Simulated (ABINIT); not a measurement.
# A GW chain in ABINIT: CuCl (Nantokite), part 3 of 3

Wanted: ground state, empty states, screening and self-energy for CuCl (Nantokite).

ABINIT 10.8.3; PBE and many-body steps on it, plane waves. Known limits of the many-body steps: not at the basis limit; d shell near the gap, gap tends to lie low; coarse k mesh.

So far. Step 4 (Empty states on the mesh, 4×4×4 mesh, 83 bands): On this mesh the gap is 0.533 eV. Step 5 (Screening, 4×4×4 mesh, 77 bands, screening to 136.1 eV): Local fields lower ε∞ by 2 %. On a Γ-centred mesh this coarse the value itself is usually too large, while a short band sum pulls it down.

The database entry behind the starting cell differs from later determinations by our own check (0.1 to 0.3 % short, probably kX units), so it need not match the best structure at ambient conditions.

In doubt: a PseudoDojo file used here is known to give poor structures and forces, which bears on pressures, cells, forces and phonons.

### 6. Self-energy, 4×4×4 mesh, 77 bands, screening to 136.1 eV

The self-energy is evaluated for the states that the input lists, and the levels follow from it, in one-shot runs by the linearised quasiparticle equation.

This step: G0W0 on PBE, plane waves, norm-conserving pseudopotentials.

Contents of run.abi:

```
acell 3*1.0 Angstrom
rprim 
  -0.000000000000 2.702850000000 2.702850000000
  2.702850000000 -0.000000000000 2.702850000000
  2.702850000000 2.702850000000 -0.000000000000
ntypat 2
znucl 29 17
natom 2
typat 1 2
xred 
  0.000000000000 0.000000000000 0.000000000000
  0.250000000000 0.250000000000 0.250000000000
pp_dirpath "pseudos"
pseudos "Cu.upf, Cl.upf"
ecut 42
ngkpt 4 4 4
nshiftk 1
shiftk 0 0 0
kptopt 1
chksymbreak 0
istwfk *1
occopt 1
irdwfk 1
optdriver 4
nband 77
gwcalctyp 0
ecutsigx 42
symsigma 1
nkptgw 1
kptgw 
  0.0000000000 0.0000000000 0.0000000000
bdgw 
  11 17
ecuteps 5
irdscr 1
ppmodel 1
indata_prefix "in"
outdata_prefix "out"
tmpdata_prefix "tmp"
```

Command:

```console
> OMP_NUM_THREADS=1 mpirun -n 4 abinit run.abi > log
```

Numbers of over 12 decimals in the logs are rounded to 6 here.

Output:

```text
.Version 10.8.3 of ABINIT. v10.8.2 released Aug 2026.

 Symmetries : space group F-4 3 m (#216); Bravais cF (face-center cubic)
[... echo of the input left out ...]
== DATASET  1 ==================================================================
-   mpi_nproc: 4, omp_nthreads: 1 (-1 if OMP is not activated)

--- !DatasetInfo
iteration_state: {dtset: 1, }
dimensions: {natom: 2, nkpt: 8, mband: 77, nsppol: 1, nspinor: 1, nspden: 1, mpw: 3490, }
cutoff_energies: {ecut:  42.0, pawecutdg:  -1.0, }
electrons: {nelect:   2.60000000E+01, charge:   0.00000000E+00, occopt:   1.00000000E+00, tsmear:   1.00000000E-02, }

 SIGMA: Calculation of the GW corrections

 Based on a program developped by R.W. Godby, V. Olevano, G. Onida, and L. Reining.
 Incorporated in ABINIT by V. Olevano, G.-M. Rignanese, and M. Torrent.
.Using double precision arithmetic ; gwpc =  8

[... cell and pseudopotentials left out ...]
--------------------------------------------------------------------------------

 ==== K-mesh for the wavefunctions ====
 Number of points in the irreducible wedge :     8
[... list of points left out ...]
 Together with 24 symmetry operations and time-reversal symmetry
 yields    64 points in the full Brillouin Zone.

 ==== Q-mesh for screening function ====
 Number of points in the irreducible wedge :     8
[... list of points left out ...]
 Together with 24 symmetry operations and time-reversal symmetry
 yields    64 points in the full Brillouin Zone.

 vcoul_init : cutoff-mode = AUXILIARY_FUNCTION
 q-points for optical limit:   1
     1)      0.000010    0.000020    0.000030
 setmesh: FFT mesh size selected  =    45x   45x   45
          total number of points  =        91125

 Number of electrons calculated from density =   26.0000; Expected =   26.0000
 average of density, n =  0.097562
 r_s =    1.3475
 omega_plasma =   30.1298 [eV]

 === KS Band Gaps ===
  >>>> For spin  1
   Minimum direct gap =   0.5332 [eV], located at k-point      :   0.0000  0.0000  0.0000
   Fundamental gap    =   0.5332 [eV], Top of valence bands at :   0.0000  0.0000  0.0000
                                       Bottom of conduction at :   0.0000  0.0000  0.0000
 SIGMA fundamental parameters:
 PLASMON POLE MODEL  1
 number of plane-waves for SigmaX                 3479
 number of plane-waves for SigmaC and W            137
 number of plane-waves for wavefunctions          3479
 number of bands                                    77
 number of independent spin polarizations            1
 number of spinorial components                      1
 number of k-points in IBZ                           8
 number of q-points in IBZ                           8
 number of symmetry operations                      24
 number of k-points in BZ                           64
 number of q-points in BZ                           64
 number of frequencies for dSigma/dE                 9
 frequency step for dSigma/dE [eV]                0.25
 number of omega for Sigma on real axis              0
 max omega for Sigma on real axis  [eV]           0.00
 zcut for avoiding poles [eV]                     0.10

 EPSILON^-1 parameters (SCR file):
 dimension of the eps^-1 matrix on file            137
 dimension of the eps^-1 matrix used               137
 number of plane-waves for wavefunctions          3479
 number of bands                                    77
 number of q-points in IBZ                           8
 number of frequencies                               2
 number of real frequencies                          1
 number of imag frequencies                          1

 matrix elements of self-energy operator (all in [eV])

 Perturbative Calculation

--- !SelfEnergy_ee
iteration_state: {dtset: 1, }
kpoint     : [   0.000,    0.000,    0.000, ]
spin       : 1
KS_gap     :    0.533
QP_gap     :    1.136
Delta_QP_KS:    0.603
data: !SigmaeeData |
     Band     E0 <VxcDFT>   SigX SigC(E0)      Z dSigC/dE  Sig(E)    E-E0       E
       11   4.477 -28.892 -35.810   6.417   0.743  -0.346 -29.264  -0.373   4.104
       12   4.477 -28.892 -35.810   6.417   0.743  -0.346 -29.264  -0.373   4.104
       13   4.477 -28.892 -35.810   6.417   0.743  -0.346 -29.264  -0.373   4.104
       14   5.010 -10.297  -5.901  -4.114   0.815  -0.228 -10.067   0.230   5.240
       15  11.118 -11.248  -5.973  -4.474   0.809  -0.236 -10.601   0.647  11.766
       16  11.118 -11.248  -5.973  -4.474   0.809  -0.236 -10.601   0.647  11.766
       17  11.118 -11.248  -5.973  -4.474   0.809  -0.236 -10.601   0.647  11.766

== END DATASET(S) ==============================================================
================================================================================

 -outvars: echo values of variables after computation  --------
           etotal      0.0000000000E+00
            nband          77
             nkpt           8
          spgroup         216
 [... the other variables as echoed above ...]

 Calculation completed.
```

Elapsed: 3.3 s, on 4 MPI ranks of Arm Neoverse V2, shared host; peak memory 0.55 GiB; 13 s of CPU time.

This step gave:

```yaml
g0w0_gap_on_the_points_computed: 1.136 eV
starting_gap_on_the_mesh: 0.5333 eV
k_of_the_valence_top: 0, 0, 0
k_of_the_conduction_bottom: 0, 0, 0
z_at_the_valence_top: 0.743
z_at_the_conduction_bottom: 0.815
least_direct_g0w0_gap_on_the_computed_points: 1.136 eV
```

The gap on the mesh goes from 0.53 eV to 1.14 eV, a correction of +0.60 eV.

Limits: finite bands, cutoff and mesh; d shell near the gap, gap tends to lie low; coarse k mesh. v1 is the top filled band, c1 the lowest empty one. The levels before and after the correction (eV, zero at the valence-band top of each column):

|  | conduction bottom | valence top |
| --- | --- | --- |
| Kohn-Sham | 0.53 | 0.00 |
| G0W0 | 1.14 | 0.00 |

|  | level | energy (eV) |
| --- | --- | --- |
| Kohn-Sham | Γ v3-v1 | 0.000 |
| Kohn-Sham | Γ c1 | 0.533 |
| Kohn-Sham | Γ c2-c4 | 6.641 |
| G0W0 | Γ v3-v1 | 0.000 |
| G0W0 | Γ c1 | 1.136 |
| G0W0 | Γ c2-c4 | 7.662 |

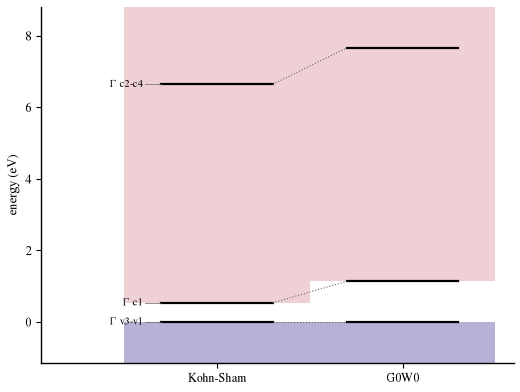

Levels before and after the correction. Shaded: valence and conduction bands.

### 7. Where the time went

Times are wall times on 4 MPI ranks of Arm Neoverse V2, shared host, good to a factor of about two.

| step | time | share | memory (GiB) |
| --- | --- | --- | --- |
| ground state | 15 s | 24 % | 0.35 |
| bands along the symmetry lines | 16 s | 26 % | 0.31 |
| empty states on the mesh | 15 s | 23 % | 0.3 |
| screening | 13 s | 21 % | 0.64 |
| self-energy | 3.3 s | 5 % | 0.55 |

### 8. Outcome

```json
{
  "PBE gap": "0.53 eV, direct",
  "G0W0 gap on the mesh": "1.14 eV",
  "GW settings": "4×4×4 mesh, 77 bands, screening to 136.1 eV, Godby-Needs plasmon pole",
  "known limits": "not at the basis limit; d shell near the gap, gap tends to lie low; coarse k mesh"
}
```

What this shows: G0W0 moves the gap on the mesh from 0.53 eV to 1.14 eV (+0.60 eV), with Z of 0.74 and 0.81 at the edges. Local fields lower the RPA ε∞ on this mesh from 15.40 to 15.02; a Γ-centred mesh this coarse tends to raise both, most where the direct gap is narrow, while a short band sum lowers them. Only 1 of the mesh's irreducible points was corrected, so a valley elsewhere could overtake. Bands and cutoff are finite, so the gap is not at the basis limit. The miss can reach some tenths of an eV and take either sign; the mesh is an error of its own. In the G0W0 run levels were corrected at 1 k point alone, so a gap called «on the mesh» is the least over those, and an edge elsewhere would be missed. The 4×4×4 mesh is coarse for this cell, which bears on the long-range parts of exchange and screening. A d shell, filled or nearly so, lies near the gap. One-shot GW converges very slowly in bands there, not always from below, and on a semilocal start the gap tends to come out low; starts rich in exact exchange can overshoot instead.

[Paths, hosts, dates, memory and timing lines, banners, echoed tables and standing remarks are left out of the program output.]

[Logs are printed without paths, hosts, clocks, repeated set-up lines and the standing remarks that a program may print on its own settings, such as how far it seeks lower states.]

[Runs of the session that timed out or met a known fault of the program may be left out.]

[Hosts, paths, dates, database ids (printed as entryN), source tags and the programs' standing remarks are cut or masked in the printed files.]

[G0W0 gaps are taken among the corrected bands and points alone; a level outside them can change the order at an edge.]

[Where the unnamed code stands beside ABINIT at settings called matched, ABINIT's density can come from a denser mesh and the files from another edition; pairs whose starting gaps differed by over 0.03 eV were left out, so agreement reads better than it is.]
